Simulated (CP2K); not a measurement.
# SiH3Cl (chlorosilane) at BLYP-D3(BJ)/DZVP-MOLOPT-SR-GTH (core potential)

What is the energy change on altering one bond length of SiH3Cl (chlorosilane) at BLYP-D3(BJ)/DZVP-MOLOPT-SR-GTH (core potential)? 

The results are computed with CP2K 2026.2.

3 further runs of the same task are left out: 3 set aside as unsound or not needed.

**The experiment to reproduce.**

From NIST CCCBDB, for the gas: dipole moment 1.31 D.

How close the calculation comes is told below.

## (1) Starting point

SiH3Cl: 5 atoms, total charge 0, spin state singlet. As SMILES, `[SiH3]Cl`. The coordinates come from a PBE0-D4/def2-TZVP relaxation.

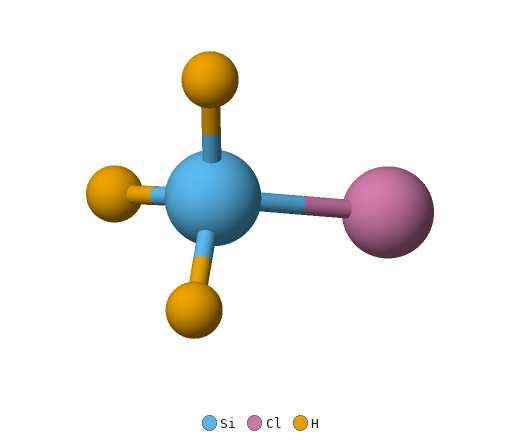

The structure, seen from a chosen angle (silicon blue, chlorine pink, hydrogen amber).

## (2) The energy at BLYP-D3(BJ)/DZVP-MOLOPT-SR-GTH (core potential)

The input, molecule.inp:

```
&GLOBAL
  PROJECT molecule
  RUN_TYPE ENERGY
  PRINT_LEVEL MEDIUM
&END GLOBAL
&FORCE_EVAL
  METHOD Quickstep
  &DFT
    BASIS_SET_FILE_NAME BASIS_MOLOPT
    POTENTIAL_FILE_NAME GTH_POTENTIALS
    CHARGE 0
    MULTIPLICITY 1
    &QS
      METHOD GPW
      EPS_DEFAULT 1.0E-10
    &END QS
    &MGRID
      CUTOFF 400
      REL_CUTOFF 50
      NGRIDS 4
    &END MGRID
    &POISSON
      PERIODIC NONE
      POISSON_SOLVER MULTIPOLE
    &END POISSON
    &SCF
      SCF_GUESS ATOMIC
      EPS_SCF 1.0E-06
      MAX_SCF 100
      ADDED_MOS 3
      &DIAGONALIZATION
        ALGORITHM STANDARD
      &END DIAGONALIZATION
      &MIXING
        METHOD BROYDEN_MIXING
        ALPHA 0.3
        NBUFFER 8
      &END MIXING
    &END SCF
    &XC
      &XC_FUNCTIONAL BLYP
      &END XC_FUNCTIONAL
      &VDW_POTENTIAL
        POTENTIAL_TYPE PAIR_POTENTIAL
        &PAIR_POTENTIAL
          TYPE DFTD3(BJ)
          PARAMETER_FILE_NAME dftd3.dat
          REFERENCE_FUNCTIONAL BLYP
          R_CUTOFF 15
        &END PAIR_POTENTIAL
      &END VDW_POTENTIAL
    &END XC
    &PRINT
      &MOMENTS
        PERIODIC F
        REFERENCE COM
        MAX_MOMENT 1
      &END MOMENTS
      &MO ON
        ENERGIES T
        OCCUPATION_NUMBERS T
        NDIGITS 6
        &EACH
          QS_SCF 0
        &END EACH
        ADD_LAST NUMERIC
      &END MO
      &HIRSHFELD OFF
      &END HIRSHFELD
    &END PRINT
  &END DFT
  &SUBSYS
    &CELL
      ABC [angstrom] 9.8 9.1 9.4
      PERIODIC NONE
    &END CELL
    &COORD
      Si     4.344300     4.113750     4.787000
      Cl     6.294600     3.581650     5.147800
      H      3.505400     3.606850     5.897000
      H      3.921600     3.509450     3.503000
      H      4.265500     5.590550     4.713200
    &END COORD
    &KIND Si
      BASIS_SET DZVP-MOLOPT-SR-GTH-q4
      POTENTIAL GTH-BLYP-q4
    &END KIND
    &KIND Cl
      BASIS_SET DZVP-MOLOPT-SR-GTH-q7
      POTENTIAL GTH-BLYP-q7
    &END KIND
    &KIND H
      BASIS_SET DZVP-MOLOPT-SR-GTH-q1
      POTENTIAL GTH-BLYP-q1
    &END KIND
  &END SUBSYS
&END FORCE_EVAL
```

On the command line:

```
$ OMP_NUM_THREADS=1 cp2k.psmp molecule.inp > molecule.out
```

The program printed:

```text
CP2K| version string:                                       CP2K version 2026.2
[...]
 GLOBAL| Method name                                                        CP2K
[...]
 GLOBAL| Run type                                                         ENERGY
[...]
 DFT| Spin restricted Kohn-Sham (RKS) calculation                            RKS
 DFT| Multiplicity                                                             1
[...]
 DFT| Charge                                                                   0
[...]
 FUNCTIONAL| BECKE88:
 FUNCTIONAL| LYP:
[...]
 QS| Method:                                                                 GPW
[...]
 QS| Density cutoff [a.u.]:                                                200.0
[...]
 QS| Relative density cutoff [a.u.]:                                        25.0
[...]
                             - Atoms:                                          5
[...]
                             - Spherical basis functions:                     41
[...]
 Number of electrons:                                                         14
[...]
     1 NoMix/Diag. 0.30E+00    0.8     1.19027324       -20.2109141702 -2.02E+01
[...]
    16 Broy./Diag. 0.30E+00    1.0     0.00000069       -20.6433057451  6.40E-07
  *** SCF run converged in    16 steps ***
[...]
  Overlap energy of the core charge distribution:               0.00000003105790
  Self energy of the core charge distribution:                -48.20318210211513
  Core Hamiltonian energy:                                     11.47037146078634
  Hartree energy:                                              21.21847072737230
  Exchange-correlation energy:                                 -5.12221640084898
  Dispersion energy:                                           -0.00674946135128
  Total energy:                                               -20.64330574509885
[...]
                     Mulliken Population Analysis
 #  Atom  Element  Kind  Atomic population                           Net charge
       1     Si       1          3.951919                              0.048081
       2     Cl       2          7.163420                             -0.163420
       3     H        3          0.961762                              0.038238
       4     H        3          0.961618                              0.038382
       5     H        3          0.961280                              0.038720
 # Total charge                             14.000000                 -0.000000
[...]
  Dipole moment [Debye]
    X= -0.1141022E+01 Y=  0.3207646E+00 Z= -0.2148997E+00  Total=      1.2045760
 ENERGY| Total FORCE_EVAL ( QS ) energy [hartree]            -20.643305745098850
[...]
```

Wall time 16 s (1 thread of Arm Neoverse V1, shared host); peak memory 1.3 GiB.

## (3) The distorted shape

The input, molecule.xyz:

```xyz
5

Si    -0.017442    -1.753530     0.057658
Cl     1.932858    -2.285630     0.418458
H     -0.856342    -2.260430     1.167658
H     -0.440142    -2.357830    -1.226342
H     -0.190800     1.495400    -0.104700
```

Changes to molecule.inp since step 2:

```diff
@@ -1,8 +1,3 @@
-&GLOBAL
-  PROJECT molecule
-  RUN_TYPE ENERGY
-  PRINT_LEVEL MEDIUM
-&END GLOBAL
 &FORCE_EVAL
-  METHOD Quickstep
+  METHOD QS
   &DFT
@@ -10,4 +5,2 @@
     POTENTIAL_FILE_NAME GTH_POTENTIALS
-    CHARGE 0
-    MULTIPLICITY 1
     &QS
@@ -21,2 +14,3 @@
     &END MGRID
+    ! no periodic images
     &POISSON
@@ -25,2 +19,3 @@
     &END POISSON
+    ! self-consistent field
     &SCF
@@ -28,4 +23,4 @@
       EPS_SCF 1.0E-06
-      MAX_SCF 100
-      ADDED_MOS 3
+      MAX_SCF 150
+      ADDED_MOS 5
       &DIAGONALIZATION
@@ -34,4 +29,4 @@
       &MIXING
-        METHOD BROYDEN_MIXING
-        ALPHA 0.3
+        METHOD PULAY_MIXING
+        ALPHA 0.2
         NBUFFER 8
@@ -72,13 +67,13 @@
   &SUBSYS
+    ! box in angstrom
     &CELL
-      ABC [angstrom] 9.8 9.1 9.4
+      ABC 9.8 10.9 9.4
       PERIODIC NONE
     &END CELL
-    &COORD
-      Si     4.344300     4.113750     4.787000
-      Cl     6.294600     3.581650     5.147800
-      H      3.505400     3.606850     5.897000
-      H      3.921600     3.509450     3.503000
-      H      4.265500     5.590550     4.713200
-    &END COORD
+    &TOPOLOGY
+      COORD_FILE_NAME molecule.xyz
+      COORD_FILE_FORMAT XYZ
+      &CENTER_COORDINATES
+      &END CENTER_COORDINATES
+    &END TOPOLOGY
     &KIND Si
@@ -97 +92,6 @@
 &END FORCE_EVAL
+&GLOBAL
+  PROJECT molecule
+  RUN_TYPE ENERGY
+  PRINT_LEVEL MEDIUM
+&END GLOBAL
```

On the command line:

```
$ OMP_NUM_THREADS=1 cp2k.psmp -i molecule.inp -o molecule.out
```

The program printed (excerpt; [...] marks lines left out):

```text
CP2K| version string:                                       CP2K version 2026.2
[...]
 GLOBAL| Method name                                                        CP2K
[...]
 GLOBAL| Run type                                                         ENERGY
[...]
 DFT| Spin restricted Kohn-Sham (RKS) calculation                            RKS
 DFT| Multiplicity                                                             1
[...]
 DFT| Charge                                                                   0
[...]
 FUNCTIONAL| BECKE88:
 FUNCTIONAL| LYP:
[...]
 QS| Method:                                                                 GPW
[...]
 QS| Density cutoff [a.u.]:                                                200.0
[...]
 QS| Relative density cutoff [a.u.]:                                        25.0
[...]
                             - Atoms:                                          5
[...]
                             - Spherical basis functions:                     41
[...]
 Number of electrons:                                                         14
[...]
     1 NoMix/Diag. 0.20E+00    0.9     0.83665257       -20.1376965435 -2.01E+01
[...]
    18 Pulay/Diag. 0.20E+00    1.0     0.00000020       -20.4567278867 -5.98E-07
  *** SCF run converged in    18 steps ***
[...]
  Overlap energy of the core charge distribution:               0.00000002096663
  Self energy of the core charge distribution:                -48.20318210211513
  Core Hamiltonian energy:                                     11.42574920761936
  Hartree energy:                                              21.33827531747371
  Exchange-correlation energy:                                 -5.01058712685255
  Dispersion energy:                                           -0.00698320380618
  Total energy:                                               -20.45672788671417
[...]
                     Mulliken Population Analysis
 #  Atom  Element  Kind  Atomic population                           Net charge
       1     Si       1          4.067148                             -0.067148
       2     Cl       2          7.136667                             -0.136667
       3     H        3          0.952114                              0.047886
[...]
  Dipole moment [Debye]
    X= -0.9557367E+00 Y=  0.8821266E+00 Z= -0.2035306E+00  Total=      1.3164363
 ENERGY| Total FORCE_EVAL ( QS ) energy [hartree]            -20.456727886714166
[...]
```

It took 20 s on 1 thread of Arm Neoverse V1, shared host; peak memory 1.4 GiB.

## (4) Results

At BLYP-D3(BJ)/DZVP-MOLOPT-SR-GTH (core potential):

| quantity | value |
| --- | --- |
| first shape: total energy | -20.64331 Eh |
| first shape: dipole moment | 1.20 D |
| first shape: HOMO energy | -7.38 eV |
| first shape: LUMO energy | -0.65 eV |
| first shape: HOMO–LUMO gap | 6.73 eV |
| first shape: dispersion energy | -17.72 kJ/mol |
| distorted shape: total energy | -20.45673 Eh |
| distorted shape: dipole moment | 1.32 D |
| distorted shape: HOMO energy | -5.04 eV |
| distorted shape: LUMO energy | -3.52 eV |
| distorted shape: HOMO–LUMO gap | 1.52 eV |
| distorted shape: dispersion energy | -18.33 kJ/mol |
| energy change with the Si1–H5 bond stretched from 1.481 to 3.258 Å | 5.077 eV |

**Reading.** One bond (distorted shape) is far stretched, which a spin-restricted single reference describes badly; a broken-symmetry solution may lie lower. With the Si1–H5 bond stretched from 1.481 to 3.258 Å the energy rises by 5.08 eV (117 kcal/mol). The first shape isn't relaxed at this level, so the change isn't measured from a minimum. A restricted reference can't describe the breaking bond well at this length. Experiment gives 1.31 D for the dipole moment (NIST CCCBDB), so the computed value is 0.11 D (8 %) too low.
